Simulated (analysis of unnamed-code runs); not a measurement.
# Gap states of C_As in a monolayer of As

C on an As site (C_As) in a single layer of As, cut from the R3̄m crystal, in a cell of 18 atoms before the defect (PBE). None of the levels drawn is filled.

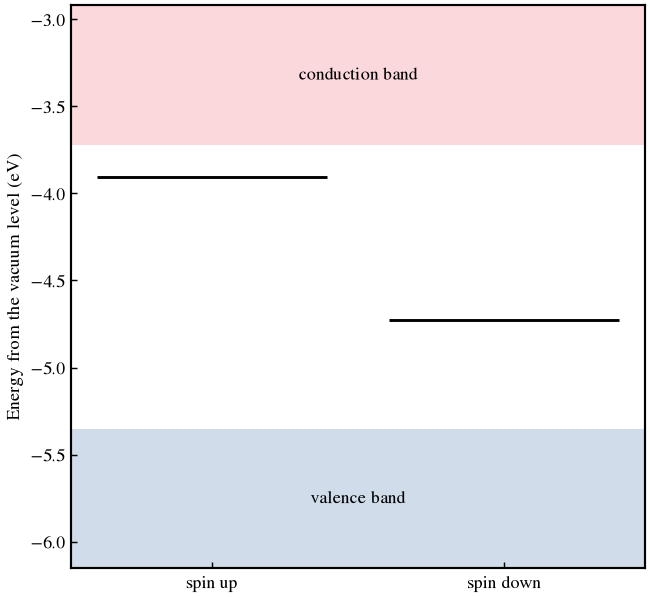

The host's gap runs from 5.35 to 3.72 eV below the vacuum, so it is 1.63 eV wide. PBE makes the gap too small as a rule. More than 0.15 eV from its edges the defect has no filled level, and two empty ones, 0.63 eV (spin down) and 1.45 eV (spin up) above the valence edge. With a total moment of 1 μB the two spins have different levels. The neutral defect costs 2.96 eV if As and C are exchanged with the pure elements. Only a total moment of 1 μB was run, so a state with another moment may lie lower. Six more levels (one filled and five empty) lie closer to the band edges and are left out, since in such a cell they can't be told from the host's. The layer was cut from the bulk crystal; whether it can stand alone isn't tested. These are one-particle levels of the neutral defect at the zone centre; they show where charge could go, not at which Fermi level the charge changes.

Values given without a source come from calculations.

Wall times in the study that this comes from, which may hold more runs than are used here (cutoff 420 eV), all on 4 threads of Arm Neoverse V2, shared host:

| run | level | formula | atoms | charge | k-mesh | wall time |
| --- | --- | --- | --- | --- | --- | --- |
| cell relaxation | PBE | As | 2 | 0 | 10×10×1 | 7.4 s |
| SCF | PBE | As | 18 | 0 | 1×1×1 | 3.7 s |
| SCF | PBE | As | 18 | 0 | 2×2×1 | 6.5 s |
| relaxation of atoms | PBE | As | 18 | 0 | 2×2×1 | 41 s |
| SCF and bands | PBE | As | 2 | 0 | 6×6×1 | 2.3 s |
| relaxation of atoms | PBE, spin-polarised | As17C | 18 | 0 | 2×2×1 | 3.7 min |
| relaxation of atoms | PBE | As17C | 18 | +1 | 2×2×1 | 87 s |
| relaxation of atoms | PBE | As17C | 18 | -1 | 2×2×1 | 76 s |
| SCF | PBE, spin-polarised | As17C | 18 | 0 | 2×2×1 | 2.4 min |
| SCF | PBE | As17C | 18 | +1 | 2×2×1 | 54 s |
